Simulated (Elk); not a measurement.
# KMgH3 (Pm-3m): optical spectra by all-electron TDDFT kernels and BSE

Aim: the absorption spectrum of KMgH3 (Pm-3m) from independent particles, RPA, two TDDFT kernels and the Bethe-Salpeter equation.

Method: LDA with a scissors shift, linear response and BSE, all-electron APW+lo, in Elk 11.2.3 (patched build).

### Step 1. The structure

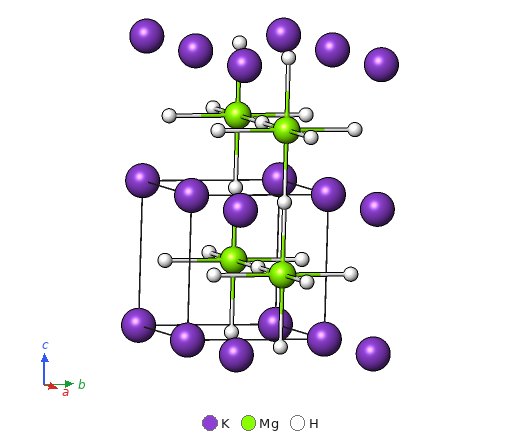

The cell as given, slightly off an axis (potassium purple, magnesium green, hydrogen white). 2×1×2 cells are drawn. Some periodic images of atoms are drawn too.

The cell and positions come from the Crystallography Open Database and are kept as given unless a step says otherwise.

### Step 2. Ground state

Input file elk.in:

```
tasks
  0

xctype
  3

rgkmax
  8.5

gmaxvr
  18.0

lmaxapw
  10

lmaxo
  8

nxlo
  2

lorbcnd
  .true.

autolinengy
  .true.

tshift
  .false.

ngridk
  6 6 6

swidth
  0.0005

maxscl
  80

sppath
  './'

avec
  7.6061476516 0.0000000000 0.0000000000
  0.0000000000 7.6061476516 0.0000000000
  0.0000000000 0.0000000000 7.6061476516

atoms
  3
  'K.in'
  1
  0.0000000000 0.0000000000 0.0000000000
  'Mg.in'
  1
  0.5000000000 0.5000000000 0.5000000000
  'H.in'
  3
  0.0000000000 0.5000000000 0.5000000000
  0.5000000000 0.0000000000 0.5000000000
  0.5000000000 0.5000000000 0.0000000000
```

Launch:

```console
$ OMP_NUM_THREADS=4 elk > log
```

Numbers of over 12 decimals in the logs are rounded to 6 here.

Log:

```text
┌─────────────────────────┐
│ Elk code version 11.2.3 │
└─────────────────────────┘

All units are atomic (Hartree, Bohr, etc.)

┌─────────────────────────────────────────────────┐
│ Ground-state run starting from atomic densities │
└─────────────────────────────────────────────────┘

Lattice vectors :
   7.606147652       0.000000000       0.000000000
   0.000000000       7.606147652       0.000000000
   0.000000000       0.000000000       7.606147652

Reciprocal lattice vectors :
  0.8260667022       0.000000000       0.000000000
   0.000000000      0.8260667022       0.000000000
   0.000000000       0.000000000      0.8260667022

Unit cell volume      :    440.0421270
Brillouin zone volume :   0.5636965150

Muffin-tin inner radius fraction :   0.1000000000E-01

Nuclei treated as point charges

Species : 1 (K)
 parameters loaded from : K.in
 name : potassium
 nuclear charge    :   -19.00000000
 electronic charge :    19.00000000
 atomic mass :    71271.84090
 muffin-tin radius :    2.400000000
 number of radial points in muffin-tin :    497
 inner part over the whole radius :   0.9891652203E-02
 number on inner part of muffin-tin    :    349
 approximate nuclear radius :   0.6514746337E-04
 number of mesh points to nuclear radius :    160
 atomic positions (lattice), magnetic fields (Cartesian) :
  1 :   0.00000000  0.00000000  0.00000000    0.00000000  0.00000000  0.00000000

Species : 2 (Mg)
 parameters loaded from : Mg.in
 name : magnesium
 nuclear charge    :   -12.00000000
 electronic charge :    12.00000000
 atomic mass :    44305.30466
 muffin-tin radius :    2.200000000
 number of radial points in muffin-tin :    397
 inner part over the whole radius :   0.9753128076E-02
 number on inner part of muffin-tin    :    276
 approximate nuclear radius :   0.5710277704E-04
 number of mesh points to nuclear radius :    121
 atomic positions (lattice), magnetic fields (Cartesian) :
  1 :   0.50000000  0.50000000  0.50000000    0.00000000  0.00000000  0.00000000

Species : 3 (H)
 parameters loaded from : H.in
 name : hydrogen
 nuclear charge    :   -1.000000000
 electronic charge :    1.000000000
 atomic mass :    1837.362221
 muffin-tin radius :    1.400000000
 number of radial points in muffin-tin :    197
 inner part over the whole radius :   0.9377970090E-02
 number on inner part of muffin-tin    :    129
 approximate nuclear radius :   0.2766748019E-04
 number of mesh points to nuclear radius :     39
 atomic positions (lattice), magnetic fields (Cartesian) :
  1 :   0.00000000  0.50000000  0.50000000    0.00000000  0.00000000  0.00000000
  2 :   0.50000000  0.00000000  0.50000000    0.00000000  0.00000000  0.00000000
  3 :   0.50000000  0.50000000  0.00000000    0.00000000  0.00000000  0.00000000

Total number of atoms per unit cell :    5
Total muffin-tin volume :    136.9901949
[...]
Madelung                    :     -960.74001823806
 xc potential                :     -63.861143250116
 exchange                    :     -45.961963797149
 correlation                 :     -2.564452
 electron entropic           :    -0.10227937563233E-11
 total energy                :     -802.13679206494

Difference between fixed linearisation and Fermi energies (dlefe) :  -0.2294997402

Density of states at Fermi energy :   0.1999763368E-06
 (states/Hartree/unit cell)

Estimated indirect band gap :   0.1187048013
 from k-point 4 to k-point 20
Estimated direct band gap   :   0.1855626868
 at k-point 20

Charges :
 core                        :    12.00000000
 valence                     :    22.00000000
 interstitial                :    3.457742079
 muffin-tins (core leakage)
  species : 1 (K)
   atom 1                    :    17.53593620     ( -0.3351760673E-05)
  species : 2 (Mg)
   atom 1                    :    10.43776093     ( -0.1573064651E-05)
  species : 3 (H)
   atom 1                    :   0.8561869316     (   0.000000000    )
   atom 2                    :   0.8561869316     (   0.000000000    )
   atom 3                    :   0.8561869316     (   0.000000000    )
 total in muffin-tins        :    30.54225792
 total calculated charge     :    33.99996142
 total charge                :    34.00000000
 error                       :   0.3857693239E-04

[... loops left out ...]

┌──────────────────┐
│ Loop number : 14 │
└──────────────────┘

Energies :
 Fermi                       :     0.61435637380420E-01
 sum of occupied eigenvalues :     -453.08855830660
 electron kinetic            :      805.36795577618
 core electron kinetic       :      702.99805035678
 Coulomb                     :     -1558.7370210151
 Coulomb potential           :     -1194.3170065329
 nuclear-nuclear             :     -123.83664625802
 electron-nuclear            :     -1677.5829560515
 Hartree                     :      242.68258129442
 Madelung                    :     -961.57851774859
 xc potential                :     -64.139507549846
 exchange                    :     -45.973480312997
 correlation                 :     -2.562810
 electron entropic           :    -0.10220401330045E-11
 total energy                :     -801.90535528843

Difference between fixed linearisation and Fermi energies (dlefe) :  -0.9936874765E-01

Density of states at Fermi energy :   0.1999764948E-06
 (states/Hartree/unit cell)

Estimated indirect band gap :   0.7564735677E-01
 from k-point 4 to k-point 20
Estimated direct band gap   :   0.1549986546
 at k-point 20

Charges :
 core                        :    12.00000000
 valence                     :    22.00000000
 interstitial                :    3.621361234
 muffin-tins (core leakage)
  species : 1 (K)
   atom 1                    :    17.60458872     ( -0.3353550179E-05)
  species : 2 (Mg)
   atom 1                    :    10.49759766     ( -0.1573064654E-05)
  species : 3 (H)
   atom 1                    :   0.7588174633     (   0.000000000    )
   atom 2                    :   0.7588174633     (   0.000000000    )
   atom 3                    :   0.7588174633     (   0.000000000    )
 total in muffin-tins        :    30.37863877
 total calculated charge     :    33.99996930
 total charge                :    34.00000000
 error                       :   0.3070350786E-04

┌──────────────────────────────┐
│ Self-consistent loop stopped │
└──────────────────────────────┘

Wrote STATE.OUT
```

Elapsed: 96 s, on 4 threads of Arm Neoverse N1, shared host; peak memory 0.49 GiB; 6 min of CPU time.

Gap 2.06 eV, least direct gap 4.22 eV on this mesh.

### Step 3. TB09 potential

The TB09 potential is fitted to give wider gaps than a GGA at the cost of a density functional; the difference of the two least direct gaps sets the scissors shift.

elk.in, as its differences from that of step 2:

```diff
@@ -4,3 +4,3 @@
 xctype
-  3
+  100 208 12
 
@@ -18,9 +18,3 @@
 
-nxlo
-  2
-
 lorbcnd
-  .true.
-
-autolinengy
   .true.
@@ -37,3 +31,12 @@
 maxscl
-  80
+  35
+
+mixtype
+  3
+
+epspot
+  1.e-5
+
+epsengy
+  1.0
```

Launch:

```console
$ OMP_NUM_THREADS=4 elk > log
```

Log:

```text
┌─────────────────────────┐
│ Elk code version 11.2.3 │
└─────────────────────────┘

All units are atomic (Hartree, Bohr, etc.)

┌─────────────────────────────────────────────────┐
│ Ground-state run starting from atomic densities │
└─────────────────────────────────────────────────┘

Lattice vectors :
   7.606147652       0.000000000       0.000000000
   0.000000000       7.606147652       0.000000000
   0.000000000       0.000000000       7.606147652

Reciprocal lattice vectors :
  0.8260667022       0.000000000       0.000000000
[...]
atom 1                    :    10.36627899     ( -0.9828258740E-07)
  species : 3 (H)
   atom 1                    :   0.9287130494     (   0.000000000    )
   atom 2                    :   0.9287130494     (   0.000000000    )
   atom 3                    :   0.9287130494     (   0.000000000    )
 total in muffin-tins        :    30.80992198
 total calculated charge     :    33.99994264
 total charge                :    34.00000000
 error                       :   0.5735790715E-04

Tran-Blaha '09 constant c :    1.299633069

┌──────────────────────────────┐
│ Self-consistent loop stopped │
└──────────────────────────────┘

Wrote STATE.OUT
[key lines of the parts left out:]
total energy                :     -752.86592114364
```

It took 4.6 min on 4 threads; peak memory 0.48 GiB.

Gap 4.90 eV, least direct gap 6.45 eV on this mesh. The potential's own target was not met, but the gap had settled. The shift taken is 2.230 eV.

### Step 4. Shifted mesh for spectra

Spectra converge faster on a mesh shifted off the symmetry points, so the states are solved again there.

elk.in, as its differences from that of step 3:

```diff
@@ -4,3 +4,3 @@
 xctype
-  100 208 12
+  3
 
@@ -18,3 +18,9 @@
 
+nxlo
+  2
+
 lorbcnd
+  .true.
+
+autolinengy
   .true.
@@ -25,3 +31,3 @@
 ngridk
-  6 6 6
+  4 4 4
 
@@ -31,12 +37,9 @@
 maxscl
-  35
+  80
 
-mixtype
-  3
+vkloff
+  0.05 0.15 0.25
 
-epspot
-  1.e-5
-
-epsengy
-  1.0
+nempty
+  10
```

Launch:

```console
$ OMP_NUM_THREADS=4 elk > log
```

Log:

```text
┌─────────────────────────┐
│ Elk code version 11.2.3 │
└─────────────────────────┘

All units are atomic (Hartree, Bohr, etc.)

┌─────────────────────────────────────────────────┐
│ Ground-state run starting from atomic densities │
└─────────────────────────────────────────────────┘

Lattice vectors :
   7.606147652       0.000000000       0.000000000
   0.000000000       7.606147652       0.000000000
   0.000000000       0.000000000       7.606147652

Reciprocal lattice vectors :
  0.8260667022       0.000000000       0.000000000
[...]
species : 2 (Mg)
   atom 1                    :    10.49759883     ( -0.1573064651E-05)
  species : 3 (H)
   atom 1                    :   0.7588248243     (   0.000000000    )
   atom 2                    :   0.7588248243     (   0.000000000    )
   atom 3                    :   0.7588248243     (   0.000000000    )
 total in muffin-tins        :    30.37865694
 total calculated charge     :    33.99996560
 total charge                :    34.00000000
 error                       :   0.3439824828E-04

┌──────────────────────────────┐
│ Self-consistent loop stopped │
└──────────────────────────────┘

Wrote STATE.OUT
[key lines of the parts left out:]
total energy                :     -801.90535394458
```

Elapsed: 4.9 min, on 4 threads; peak memory 0.63 GiB; 19 min of CPU time.

Gap 2.26 eV, least direct gap 4.33 eV on this mesh.

### Step 5. Independent particles

The simplest spectrum: a sum over transitions, no local fields.

elk.in, as its differences from that of step 4:

```diff
@@ -1,3 +1,4 @@
 tasks
-  0
+  120
+  121
 
@@ -33,8 +34,2 @@
 
-swidth
-  0.0005
-
-maxscl
-  80
-
 vkloff
@@ -44,2 +39,20 @@
   10
+
+swidth
+  0.00551
+
+scissor
+  0.08194
+
+gmaxrf
+  2.5
+
+wplot
+  308 100 0
+  0.0 0.5677
+
+optcomp
+  1 1
+  2 2
+  3 3
```

Launch:

```console
$ OMP_NUM_THREADS=4 elk > log
```

Log:

```text
┌─────────────────────────────────┐
│ Elk code version 11.2.3 started │
└─────────────────────────────────┘

┌────────────────────┐
│ Current task : 120 │
└────────────────────┘

Info(genpmat): 1 of 64 k-points
Info(genpmat): 2 of 64 k-points
[... further progress lines ...]

Info(writepmat):
 momentum matrix elements written to file PMAT.OUT

┌────────────────────┐
│ Current task : 121 │
└────────────────────┘
Info(dielectric): 2 of 64 k-points
Info(dielectric): 1 of 64 k-points
[... further progress lines ...]

Info(dielectric):
 dielectric tensor written to EPSILON_ij.OUT
 optical conductivity written to SIGMA_ij.OUT
 for components
  i = 1, j = 1
  i = 2, j = 2
  i = 3, j = 3

┌──────────────────┐
│ Elk code stopped │
└──────────────────┘
```

Wall time 6.9 s (4 threads); peak memory 0.26 GiB; 25 s of CPU time.

ε(0) = 3.21, tallest peak 11.0 at 7.52 eV.

### Step 6. RPA with local fields

Local fields come in through the Hartree kernel.

elk.in, as its differences from that of step 5:

```diff
@@ -1,4 +1,3 @@
 tasks
-  120
-  121
+  320
 
@@ -47,3 +46,3 @@
 gmaxrf
-  2.5
+  1.5
 
@@ -57,2 +56,5 @@
   3 3
+
+fxctype
+  1
```

Launch:

```console
$ OMP_NUM_THREADS=4 elk > log
```

Log:

```text
┌─────────────────────────────────┐
│ Elk code version 11.2.3 started │
└─────────────────────────────────┘

┌────────────────────┐
│ Current task : 320 │
└────────────────────┘
Info(tddftlr): 1 of 64 k-points
Info(tddftlr): 2 of 64 k-points
[... further progress lines ...]

Info(tddftlr):
 Dielectric tensor written to EPSILON_TDDFT_ij.OUT
 Inverse written to EPSINV_TDDFT_ij.OUT
 Macroscopic part written to EPSM_TDDFT_ij.OUT
 for components
  i = 1, j = 1
  i = 2, j = 2
  i = 3, j = 3

 Faraday angle parameters Δδ and Δβ written to FARADAY.OUT
 MOKE Kerr angle written to KERR_TDDFT.OUT
 Magnetic linear dichroism (MLD) spectrum written to MLD.OUT

 Note that the q-vector is zero and therefore the head of the
 tensor is a 3 × 3 matrix and the wings are 3 × ngrf matrices

┌──────────────────┐
│ Elk code stopped │
└──────────────────┘
```

Elapsed: 36 s, on 4 threads; peak memory 0.3 GiB; 2.3 min of CPU time.

ε(0) = 3.00, tallest peak 8.72 at 7.57 eV.

### Step 7. Bootstrap kernel

The bootstrap kernel is long-ranged and tied to the screening, and can bind an exciton.

elk.in, as its differences from that of step 6:

```diff
@@ -58,3 +58,3 @@
 fxctype
-  1
+  210
```

Launch:

```console
$ OMP_NUM_THREADS=4 elk > log
```

Log:

```text
┌─────────────────────────────────┐
│ Elk code version 11.2.3 started │
└─────────────────────────────────┘

┌────────────────────┐
│ Current task : 320 │
└────────────────────┘
Info(tddftlr): 1 of 64 k-points
Info(tddftlr): 2 of 64 k-points
[... further progress lines ...]
Info(tddftlr): done 10 bootstrap iterations
 head of matrix v⁻¹⸍² f_xc v⁻¹⸍² :   0.2440831245
  multiplied by -4π gives α :   -3.067239003

Info(tddftlr):
 Dielectric tensor written to EPSILON_TDDFT_ij.OUT
 Inverse written to EPSINV_TDDFT_ij.OUT
 Macroscopic part written to EPSM_TDDFT_ij.OUT
 for components
  i = 1, j = 1
  i = 2, j = 2
  i = 3, j = 3

 Faraday angle parameters Δδ and Δβ written to FARADAY.OUT
 MOKE Kerr angle written to KERR_TDDFT.OUT
 Magnetic linear dichroism (MLD) spectrum written to MLD.OUT

 Note that the q-vector is zero and therefore the head of the
 tensor is a 3 × 3 matrix and the wings are 3 × ngrf matrices

┌──────────────────┐
│ Elk code stopped │
└──────────────────┘
```

The job ended after 37 s (4 threads; peak memory 0.3 GiB).

ε(0) = 3.60, tallest peak 19.0 at 6.92 eV.

### Step 8. Adiabatic LDA kernel

A local kernel lacks the 1/q² term that binds excitons in a solid.

elk.in, as its differences from that of step 7:

```diff
@@ -58,3 +58,3 @@
 fxctype
-  210
+  3
```

Launch:

```console
$ OMP_NUM_THREADS=4 elk > log
```

Log:

```text
┌─────────────────────────────────┐
│ Elk code version 11.2.3 started │
└─────────────────────────────────┘

┌────────────────────┐
│ Current task : 320 │
└────────────────────┘
Info(tddftlr): 1 of 64 k-points
Info(tddftlr): 2 of 64 k-points
[... further progress lines ...]

Info(tddftlr):
 Dielectric tensor written to EPSILON_TDDFT_ij.OUT
 Inverse written to EPSINV_TDDFT_ij.OUT
 Macroscopic part written to EPSM_TDDFT_ij.OUT
 for components
  i = 1, j = 1
  i = 2, j = 2
  i = 3, j = 3

 Faraday angle parameters Δδ and Δβ written to FARADAY.OUT
 MOKE Kerr angle written to KERR_TDDFT.OUT
 Magnetic linear dichroism (MLD) spectrum written to MLD.OUT

 Note that the q-vector is zero and therefore the head of the
 tensor is a 3 × 3 matrix and the wings are 3 × ngrf matrices

┌──────────────────┐
│ Elk code stopped │
└──────────────────┘
```

It took 41 s on 4 threads; peak memory 0.29 GiB.

ε(0) = 3.19, tallest peak 10.7 at 7.52 eV.

### Step 9. Inverse dielectric matrix

The static inverse dielectric matrix screens the electron-hole attraction in the next steps.

elk.in, as its differences from that of step 8:

```diff
@@ -1,3 +1,3 @@
 tasks
-  320
+  180
 
@@ -46,3 +46,3 @@
 gmaxrf
-  1.5
+  2.5
 
@@ -56,5 +56,2 @@
   3 3
-
-fxctype
-  3
```

Launch:

```console
$ OMP_NUM_THREADS=4 elk > log
```

Log:

```text
┌─────────────────────────────────┐
│ Elk code version 11.2.3 started │
└─────────────────────────────────┘

┌────────────────────┐
│ Current task : 180 │
└────────────────────┘

Info(epsinv): 1 of 10 q-points
Info(epsinv): 2 of 10 q-points
[... further progress lines ...]

Info(writeepsinv):
 inverse RPA dielectric function, ϵ⁻¹(G,G',q,w), written to EPSINV.OUT

┌──────────────────┐
│ Elk code stopped │
└──────────────────┘
```

Wall time 11 min (4 threads); peak memory 0.3 GiB; 44 min of CPU time.

### Step 10. BSE

Light makes an electron and a hole together. The Bethe-Salpeter equation adds their screened attraction and their exchange, in a window of bands around the gap.

elk.in, as its differences from that of step 9:

```diff
@@ -1,3 +1,5 @@
 tasks
-  180
+  185
+  186
+  187
 
@@ -57,2 +59,8 @@
 
+nvbse
+  4
+
+ncbse
+  4
+
 sppath
```

Launch:

```console
$ OMP_NUM_THREADS=4 elk > log
```

Log:

```text
┌─────────────────────────────────┐
│ Elk code version 11.2.3 started │
└─────────────────────────────────┘

┌────────────────────┐
│ Current task : 185 │
└────────────────────┘

Info(writehmlbse): setting up BSE Hamiltonian matrix
Info(hmlxbse): 1 of 64 k-points
Info(hmlxbse): 2 of 64 k-points
[... further progress lines ...]

Info(writehmlbse): BSE Hamiltonian matrix written to HMLBSE.OUT

┌────────────────────┐
│ Current task : 186 │
└────────────────────┘
Info(writeevbse): diagonalising the BSE Hamiltonian matrix

Info(writeevbse):
 BSE eigenvectors and eigenvalues written to EVBSE.OUT
 BSE eigenvalues written to EIGVAL_BSE.OUT

┌────────────────────┐
│ Current task : 187 │
└────────────────────┘

Info(dielectric_bse):
 dielectric tensor written to EPSILON_BSE_ij.OUT
 for components
  i = 1, j = 1
  i = 2, j = 2
  i = 3, j = 3

┌──────────────────┐
│ Elk code stopped │
└──────────────────┘
```

Run time: 4.4 min. Hardware: 4 threads; peak memory 0.33 GiB.

ε(0) = 3.39, tallest peak 21.1 at 6.07 eV; lowest state 5.730 eV.

The ε₂, BSE has structure finer than the step of the table below, so its rows give means over 1 eV, whole bins alone (the curve runs from 0 to 15.4 eV). Peaks (eV: height): 6.1: 21.1.

Broadening 0.15 eV; scissors 2.23 eV from TB09; shifted mesh; transition window only; mean of xx, yy and zz. Limits: finite bands, cutoff and mesh; coarse k mesh; exciton not shown settled in the k mesh. The ε₂, BSE by photon energy; means over each step:

```
photon energy (eV)  ε₂, BSE
                 1   0.0196
                 2   0.0469
                 3   0.0993
                 4    0.250
                 5     1.50
                 6     13.9
                 7     3.31
                 8     1.70
                 9     1.08
                10    0.670
                11    0.342
                12    0.151
                13   0.0604
                14   0.0270
```

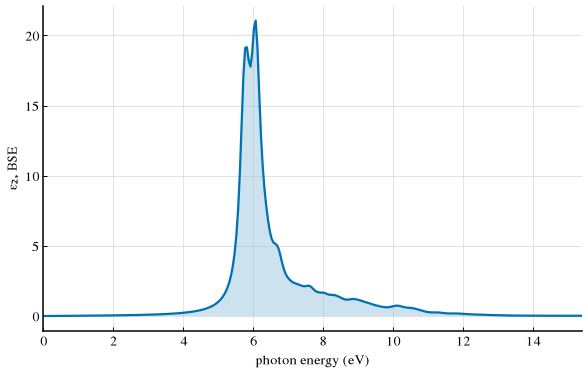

ε₂, BSE, plotted against photon energy.

### Step 11. BSE, triplet (no exchange term)

elk.in, as its differences from that of step 10:

```diff
@@ -65,2 +65,5 @@
 
+hxbse
+  .false.
+
 sppath
```

Launch:

```console
$ OMP_NUM_THREADS=4 elk > log
```

Log:

```text
┌─────────────────────────────────┐
│ Elk code version 11.2.3 started │
└─────────────────────────────────┘

┌────────────────────┐
│ Current task : 185 │
└────────────────────┘

Info(writehmlbse): setting up BSE Hamiltonian matrix
Info(hmldbse): 1 of 64 k-points
Info(hmldbse): 2 of 64 k-points
[... further progress lines ...]

Info(writehmlbse): BSE Hamiltonian matrix written to HMLBSE.OUT

┌────────────────────┐
│ Current task : 186 │
└────────────────────┘
Info(writeevbse): diagonalising the BSE Hamiltonian matrix

Info(writeevbse):
 BSE eigenvectors and eigenvalues written to EVBSE.OUT
 BSE eigenvalues written to EIGVAL_BSE.OUT

┌────────────────────┐
│ Current task : 187 │
└────────────────────┘

Info(dielectric_bse):
 dielectric tensor written to EPSILON_BSE_ij.OUT
 for components
  i = 1, j = 1
  i = 2, j = 2
  i = 3, j = 3

┌──────────────────┐
│ Elk code stopped │
└──────────────────┘
```

Wall time 3.3 min (4 threads); peak memory 0.31 GiB; 14 min of CPU time.

The lowest triplet lies at 5.453 eV; without spin-orbit coupling triplets are dark, so no spectrum is read.

[end of part 1 of 2]

[Paths, hosts, dates, memory and timing lines, banners, echoed tables and standing remarks are left out of the program output.]

[Logs are printed without paths, hosts, clocks, repeated set-up lines and the standing remarks that a program may print on its own settings, such as how far it seeks lower states.]

[Runs of the session that timed out or met a known fault of the program may be left out.]

[Hosts, paths, dates, database ids (printed as entryN), source tags and the programs' standing remarks are cut or masked in the printed files.]
